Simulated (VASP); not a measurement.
# SnS2 (Berndtite-2T): Raman and infrared lines, part 5 of 5

Wanted: which zone-centre modes of SnS2 (Berndtite-2T) show in Raman and infrared light. The cell is of the CdI2 type, one of the forms listed for this formula. The start is a cell from a database of measured crystal structures.

VASP 6.6.1, plane waves and PAW; the level of theory is named at each step.

So far. Step 4 (Modes at the zone centre): The mean electronic (clamped-ion) dielectric constant is 8.80. The three acoustic modes come out within 0.59 cm⁻¹ of zero. Step 5 (Dielectric tensor along a mode, mode (cm-1) 307.73 …): The principal values of the electronic dielectric tensor with local fields are 7.67, 9.21 and 9.21. Mean Born effective charge: Sn1 3.98, S2 -1.99 e. The relaxed cell has a = 3.636, c = 5.701 Å (conventional setting).

The database entry behind the starting cell differs from later determinations by our own check (c about 0.5 % short), so it need not match the best structure at ambient conditions.

**6. Dielectric tensor along a mode, mode (cm-1) 307.73, amplitude -0.05**

Level of this step: LDA, displaced atoms; plane waves and PAW (Sn_d, S) (VASP).

The same response, for the next move.

Input file INCAR:

```
SYSTEM = SnS2
PREC = Accurate
ENCUT = 400
EDIFF = 1E-08
NELM = 100
ISMEAR = 0
SIGMA = 0.01
LREAL = .FALSE.
ALGO = Normal
GGA = CA
NBANDS = 19
LWAVE = .FALSE.
LCHARG = .FALSE.
KPAR = 2
LEPSILON = .TRUE.
```

Input file POSCAR:

```
SnS2
1.0
    3.6355420478      0.0000000000      0.0000000000
   -1.8177710239      3.1484717700      0.0000000000
    0.0000000000      0.0000000000      5.7009878329
Sn S
1 2
Direct
    0.0000000000      0.0000000000      0.0000000000
    0.6666666667      0.3333333333      0.7413670090
    0.3333333333      0.6666666667      0.2586329910
```

Input file KPOINTS:

```
Automatic mesh
0
Gamma
14 14 8
0 0 0
```

Potentials, in the order of the species: Sn_d and S (PBE family, release 64).

Command:

```console
mpirun -np 2 vasp_std
```

What it wrote:

```text
[... set-up lines as in an earlier step ...]
 entering main loop
       N       E                     dE             d eps       ncg     rms          rms(c)
DAV:   1     0.186320503636E+03    0.18632E+03   -0.10820E+04  6565   0.139E+03
DAV:   2     0.512724577489E+01   -0.18119E+03   -0.17537E+03  6946   0.363E+02
DAV:   3    -0.149491755483E+02   -0.20076E+02   -0.19692E+02  7855   0.111E+02
DAV:   4    -0.156155982241E+02   -0.66642E+00   -0.66519E+00  7856   0.214E+01
[...]
DAV:  12    -0.151413246537E+02   -0.10717E-06   -0.10877E-06  8929   0.878E-03    0.609E-03
DAV:  13    -0.151413247492E+02   -0.95419E-07   -0.39315E-07  7871   0.475E-03    0.188E-03
DAV:  14    -0.151413247472E+02    0.19677E-08   -0.56204E-08  7192   0.146E-03
   1 F= -.15141325E+02 E0= -.15141325E+02  d E =-.823538E-35
 Linear response reoptimize wavefunctions to high precision
DAV:   1    -0.151413247475E+02   -0.34970E-09   -0.47000E-09  7011   0.518E-04
DAV:   2    -0.151413247476E+02   -0.30923E-10   -0.16067E-10  3993   0.995E-05
 Linear response G [H, r] |phi>, progress :
  Direction:   1
[...]
RMM:  13    -0.159193073047E+01    0.45849E-06   -0.62846E-07 19716   0.122E-04    0.138E-05
RMM:  14    -0.159193062098E+01    0.10950E-06   -0.41508E-07 14560   0.795E-05    0.408E-06
 change of polarisation eV/A/(eV/A) component  2 :    -0.404     3.018     0.000
 dielectric tensor                  component  2 :    -1.120     9.368     0.000
 Linear response to external field, progress :
  Direction:   3
       N       E                     dE             d eps       ncg     rms          rms(c)
RMM:   1    -0.706081135370E+00   -0.70608E+00    0.23739E-01  8689   0.946E+00
RMM:   2    -0.165548100398E+01   -0.94940E+00   -0.20449E-01 13010   0.234E+00    0.317E+00
RMM:   3    -0.128632024307E+01    0.36916E+00   -0.45949E-01 11936   0.262E+00    0.136E+00
RMM:   4    -0.129008697652E+01   -0.37667E-02   -0.33309E-02 12897   0.910E-01    0.809E-01
[...]
RMM:  12    -0.131373115645E+01   -0.26490E-05    0.11297E-06 13531   0.754E-04    0.110E-04
RMM:  13    -0.131373169830E+01   -0.54185E-06    0.68963E-07 12084   0.239E-04    0.501E-05
RMM:  14    -0.131373180529E+01   -0.10699E-06    0.24636E-07  8955   0.104E-04    0.731E-06
 change of polarisation eV/A/(eV/A) component  3 :    -0.138    -0.339     2.509
 dielectric tensor                  component  3 :    -0.383    -0.941     7.958
 Born effective charges drift removed
```

Elapsed: 8 min, on 2 MPI ranks of Intel Xeon Platinum 8488C (Sapphire Rapids), shared host; peak memory 1.6 GiB.

From OUTCAR (step 6):

```text
  Total       -0.0857868     -0.0857868     -0.1842723      0.0000000     -0.0000000      0.0000000
  in kB       -2.1062589     -2.1062589     -4.5243019      0.0000000     -0.0000000      0.0000000
  external PRESSURE =      -2.9122732 kB  Pullay stress =       0.0000000 kB

 POSITION                                       TOTAL-FORCE (eV/Angst)
 -----------------------------------------------------------------------------------
      0.00000      0.00000      0.00000         0.000000      0.000000      0.000000
      1.81777      1.04949      4.22652        -0.000000      0.000000      0.067683
     -0.00000      2.09898      1.47446         0.000000      0.000000     -0.067683
 -----------------------------------------------------------------------------------
    total drift:                               -0.000000     -0.000000     -0.000000

 MACROSCOPIC STATIC DIELECTRIC TENSOR (including local field effects in DFT)
 ------------------------------------------------------
           9.367970     0.000000     0.000000
           0.000000     9.367970     0.000000
           0.000000     0.000000     7.957624
 ------------------------------------------------------

[... 2 parts as in an earlier step ...]
```

Between the two moves along the mode at 308 cm⁻¹ the tensors differ most in zz: forward less backward gives -0.2830.

**7. Dielectric tensor along a mode, mode (cm-1) 212.57, amplitude 0.05**

The same response, for the next move.

INCAR is that of step 6.

Input file POSCAR:

```
SnS2
1.0
    3.6355420478      0.0000000000      0.0000000000
   -1.8177710239      3.1484717700      0.0000000000
    0.0000000000      0.0000000000      5.7009878329
Sn S
1 2
Direct
    0.0000000000      0.0000000000      0.0000000000
    0.6656750506      0.3313501010      0.7424622842
    0.3343249494      0.6686498990      0.2575377158
```

KPOINTS is that of step 6.

Command:

```console
mpirun -np 2 vasp_std
```

What it wrote:

```text
[... set-up lines as in an earlier step ...]
 entering main loop
       N       E                     dE             d eps       ncg     rms          rms(c)
DAV:   1     0.187308434581E+03    0.18731E+03   -0.10868E+04 16720   0.139E+03
DAV:   2     0.551367807518E+01   -0.18179E+03   -0.17567E+03 17619   0.362E+02
DAV:   3    -0.149285505496E+02   -0.20442E+02   -0.19937E+02 20131   0.112E+02
DAV:   4    -0.156191445854E+02   -0.69059E+00   -0.68931E+00 20227   0.217E+01
[...]
DAV:  12    -0.151415302532E+02   -0.12922E-06   -0.11064E-06 22665   0.873E-03    0.600E-03
DAV:  13    -0.151415303552E+02   -0.10196E-06   -0.38147E-07 19918   0.478E-03    0.188E-03
DAV:  14    -0.151415303533E+02    0.18804E-08   -0.51894E-08 18389   0.144E-03
   1 F= -.15141530E+02 E0= -.15141530E+02  d E =-.260818E-65
 Linear response reoptimize wavefunctions to high precision
DAV:   1    -0.151415303534E+02   -0.95497E-10   -0.46261E-09 17740   0.530E-04
DAV:   2    -0.151415303535E+02   -0.25011E-10   -0.18636E-10 10098   0.105E-04
 Linear response G [H, r] |phi>, progress :
  Direction:   1
[...]
RMM:  13    -0.157758654572E+01    0.53150E-06   -0.87677E-07 18866   0.126E-04    0.131E-05
RMM:  14    -0.157758621584E+01    0.32988E-06    0.15836E-08 14470   0.917E-05    0.356E-06
 change of polarisation eV/A/(eV/A) component  2 :    -0.396     2.990     0.003
 dielectric tensor                  component  2 :    -1.098     9.292     0.010
 Linear response to external field, progress :
  Direction:   3
       N       E                     dE             d eps       ncg     rms          rms(c)
RMM:   1    -0.698126617937E+00   -0.69813E+00    0.25267E-01 22149   0.946E+00
RMM:   2    -0.162539091890E+01   -0.92726E+00   -0.20378E-01 33298   0.234E+00    0.313E+00
RMM:   3    -0.126023387532E+01    0.36516E+00   -0.45237E-01 30562   0.260E+00    0.134E+00
RMM:   4    -0.126369202143E+01   -0.34581E-02   -0.33774E-02 32821   0.910E-01    0.795E-01
[...]
RMM:  12    -0.128700993082E+01   -0.24246E-05    0.80028E-07 34386   0.805E-04    0.108E-04
RMM:  13    -0.128701067445E+01   -0.74363E-06    0.15825E-06 31293   0.272E-04    0.509E-05
RMM:  14    -0.128701072814E+01   -0.53689E-07    0.35165E-07 23703   0.128E-04    0.855E-06
 change of polarisation eV/A/(eV/A) component  3 :     0.005     0.003     2.457
 dielectric tensor                  component  3 :     0.015     0.010     7.813
 Born effective charges drift removed
```

Wall time 15 min (2 MPI ranks); peak memory 2.1 GiB.

Parts of OUTCAR (step 7):

```text
  Total        0.0050472     -0.0151941      0.0050100      0.0000000     -0.0766170      0.0000000
  in kB        0.1239204     -0.3730494      0.1230076      0.0000000     -1.8811207      0.0000000
  external PRESSURE =      -0.0420405 kB  Pullay stress =       0.0000000 kB

 POSITION                                       TOTAL-FORCE (eV/Angst)
 -----------------------------------------------------------------------------------
      0.00000      0.00000      0.00000        -0.000000      0.000000      0.000000
      1.81777      1.04325      4.23277         0.000000      0.033190     -0.002001
     -0.00000      2.10523      1.46822         0.000000     -0.033190      0.002001
 -----------------------------------------------------------------------------------
    total drift:                                0.000000     -0.000000      0.000000

 MACROSCOPIC STATIC DIELECTRIC TENSOR (including local field effects in DFT)
 ------------------------------------------------------
           9.282748     0.000000     0.000000
           0.000000     9.291627     0.009509
           0.000000     0.009510     7.813490
 ------------------------------------------------------

[... 1 part as in an earlier step ...]

[... 1 further part left out ...]
```

**8. Dielectric tensor along a mode, mode (cm-1) 212.57, amplitude -0.05**

The same response, for the next move.

INCAR is that of step 7.

Input file POSCAR:

```
SnS2
1.0
    3.6355420478      0.0000000000      0.0000000000
   -1.8177710239      3.1484717700      0.0000000000
    0.0000000000      0.0000000000      5.7009878329
Sn S
1 2
Direct
    0.0000000000      0.0000000000      0.0000000000
    0.6676582828      0.3353165656      0.7424622842
    0.3323417172      0.6646834344      0.2575377158
```

KPOINTS is that of step 7.

Command:

```console
mpirun -np 2 vasp_std
```

What it wrote:

```text
[... set-up lines as in an earlier step ...]
 entering main loop
       N       E                     dE             d eps       ncg     rms          rms(c)
DAV:   1     0.187320683590E+03    0.18732E+03   -0.10868E+04 16720   0.139E+03
DAV:   2     0.545661888980E+01   -0.18186E+03   -0.17574E+03 17653   0.362E+02
DAV:   3    -0.149282136092E+02   -0.20385E+02   -0.19898E+02 20120   0.112E+02
DAV:   4    -0.156193344176E+02   -0.69112E+00   -0.68984E+00 20284   0.217E+01
[...]
DAV:  12    -0.151415296382E+02   -0.12961E-06   -0.11057E-06 22725   0.873E-03    0.599E-03
DAV:  13    -0.151415297400E+02   -0.10178E-06   -0.38109E-07 19986   0.478E-03    0.188E-03
DAV:  14    -0.151415297381E+02    0.18908E-08   -0.51852E-08 18395   0.144E-03
   1 F= -.15141530E+02 E0= -.15141530E+02  d E =-.492638E-57
 Linear response reoptimize wavefunctions to high precision
DAV:   1    -0.151415297382E+02   -0.90040E-10   -0.46207E-09 17723   0.530E-04
DAV:   2    -0.151415297382E+02   -0.22737E-10   -0.18670E-10 10095   0.105E-04
 Linear response G [H, r] |phi>, progress :
  Direction:   1
[...]
RMM:  13    -0.157589061239E+01    0.63786E-06    0.13049E-07 18613   0.118E-04    0.136E-05
RMM:  14    -0.157589018603E+01    0.42636E-06    0.93632E-08 14398   0.826E-05    0.286E-06
 change of polarisation eV/A/(eV/A) component  2 :    -0.402     2.987    -0.003
 dielectric tensor                  component  2 :    -1.115     9.283    -0.009
 Linear response to external field, progress :
  Direction:   3
       N       E                     dE             d eps       ncg     rms          rms(c)
RMM:   1    -0.697590335882E+00   -0.69759E+00    0.25796E-01 22132   0.946E+00
RMM:   2    -0.162538897865E+01   -0.92780E+00   -0.20397E-01 33281   0.234E+00    0.313E+00
RMM:   3    -0.126033842293E+01    0.36505E+00   -0.45367E-01 30574   0.260E+00    0.134E+00
RMM:   4    -0.126371199149E+01   -0.33736E-02   -0.33971E-02 32829   0.910E-01    0.796E-01
[...]
RMM:  12    -0.128700817045E+01   -0.27677E-05    0.14646E-06 34460   0.789E-04    0.109E-04
RMM:  13    -0.128700859392E+01   -0.42347E-06    0.16332E-06 31137   0.260E-04    0.506E-05
RMM:  14    -0.128700895795E+01   -0.36403E-06    0.31205E-07 23686   0.118E-04    0.837E-06
 change of polarisation eV/A/(eV/A) component  3 :     0.007    -0.003     2.457
 dielectric tensor                  component  3 :     0.018    -0.009     7.813
 Born effective charges drift removed
```

Run time: 15 min. Hardware: 2 MPI ranks; peak memory 2.1 GiB.

From OUTCAR (step 8):

```text
  Total       -0.0151239      0.0049855      0.0050148      0.0000000      0.0772093      0.0000000
  in kB       -0.3713252      0.1224062      0.1231249      0.0000000      1.8956638      0.0000000
  external PRESSURE =      -0.0419314 kB  Pullay stress =       0.0000000 kB

 POSITION                                       TOTAL-FORCE (eV/Angst)
 -----------------------------------------------------------------------------------
      0.00000      0.00000      0.00000         0.000000      0.000000      0.000000
      1.81777      1.05573      4.23277         0.000000     -0.033337     -0.002002
      0.00000      2.09274      1.46822        -0.000000      0.033337      0.002002
 -----------------------------------------------------------------------------------
    total drift:                               -0.000000     -0.000000     -0.000000

 MACROSCOPIC STATIC DIELECTRIC TENSOR (including local field effects in DFT)
 ------------------------------------------------------
           9.291448     0.000000     0.000000
           0.000000     9.282922    -0.009469
           0.000000    -0.009470     7.813484
 ------------------------------------------------------

[... 2 parts as in an earlier step ...]
```

Between the two moves along the mode at 213 cm⁻¹ the tensors differ most in zy: forward less backward gives +0.0190.

**9. Summary**

This step: Raman activities from finite differences of the dielectric tensor, LDA; plane waves and PAW (VASP 6.6.1).

This step runs nothing: it gathers the runs above.

Raman lines, with heights relative to the strongest:

| position (cm⁻¹) | lines merged | powder activity 45 a^2 + 7 b^2, relative |
| --- | --- | --- |
| 205 | 2 | 0.0 |
| 213 | 2 | 1.0 |
| 308 | 1 | 100 |
| 337 | 1 | 0.0 |

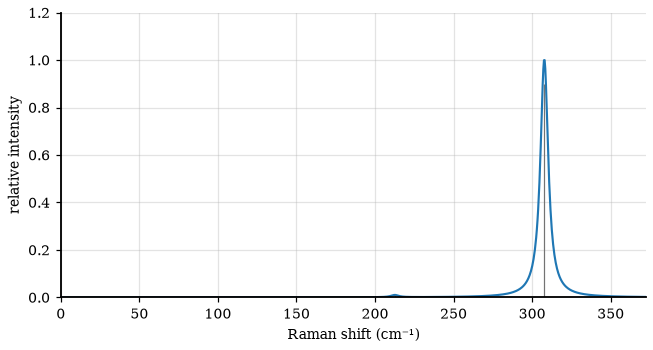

The Raman spectrum, broadened with Lorentzians of width 6 cm⁻¹; bars mark the lines.

Off resonance, transverse modes; infrared-active modes of a centrosymmetric cell are Raman-silent by symmetry and weren't displaced. Raman, by row:

| frequency (cm⁻¹) | mean derivative a (Å²/amu^0.5) | anisotropy b² (Å^4/amu) | activity (Å^4/amu) | infrared strength (e²/amu) |
| --- | --- | --- | --- | --- |
| 336.6 | 0 | 0 | 0 | 0.1079 |
| 307.7 | -10.4 | 41.58 | 5157 | 0 |
| 212.6 | 1.90e-4 | 3.526 | 24.68 | 0 |
| 212.6 | 1.90e-4 | 3.526 | 24.68 | 0 |
| 205.3 | 0 | 0 | 0 | 0.582 |
| 205.3 | 0 | 0 | 0 | 0.582 |

**10. Summary of results**

- Raman lines above 2 % of the strongest: 307.7 cm⁻¹

**Reading.** With degenerate and close partners summed, the strongest Raman line lies at 307.7 cm⁻¹. Summed alike, the strongest infrared line lies at 205.3 cm⁻¹. No mode is both Raman and infrared active. Activities are off resonance and without the thermal factor, and their mesh wasn't tested for convergence. Not tabulated here, as repeats of values shown or as unfit to read for their mesh, reference level or band range: gaps (relaxation).

Computed beside measured:

```
                    quantity  measured             LDA
      lattice constant a (Å)    3.6456  3.636 (-0.3 %)
      lattice constant c (Å)    5.8934  5.701 (-3.3 %)
 Raman mode, Eg, bulk (cm⁻¹)     205.5    213 (+3.4 %)
Raman mode, A1g, bulk (cm⁻¹)       315    308 (-2.3 %)
```

Measured values from arxiv:1807.00599 (2018) and arxiv:1807.02214 (2018).

How well it matches: The lattice constant a is off by -0.3 %: good agreement. The lattice constant c is off by -3.3 %: a clear miss. The Raman mode is off by +3.4 %: fair agreement. The Raman mode is off by -2.3 %: good agreement. The grades are ours: good and fair within 0.7 and 1.5 % for the lattice constant a, 0.8 and 2 % for the lattice constant c and 3 and 7 % for the Raman mode. For lattice constants and Raman mode the calculation has a static lattice, without zero-point motion or thermal expansion (measured at up to 300 K).

[Lines on the potential files, build, host, timing and source positions are cut from VASP's logs without a mark.]

[Logs are printed without paths, hosts, clocks, repeated set-up lines and the standing remarks that a program may print on its own settings, such as how far it seeks lower states.]

[Hosts, paths, dates, database ids (printed as entryN), source tags and the programs' standing remarks are cut or masked in the printed files.]
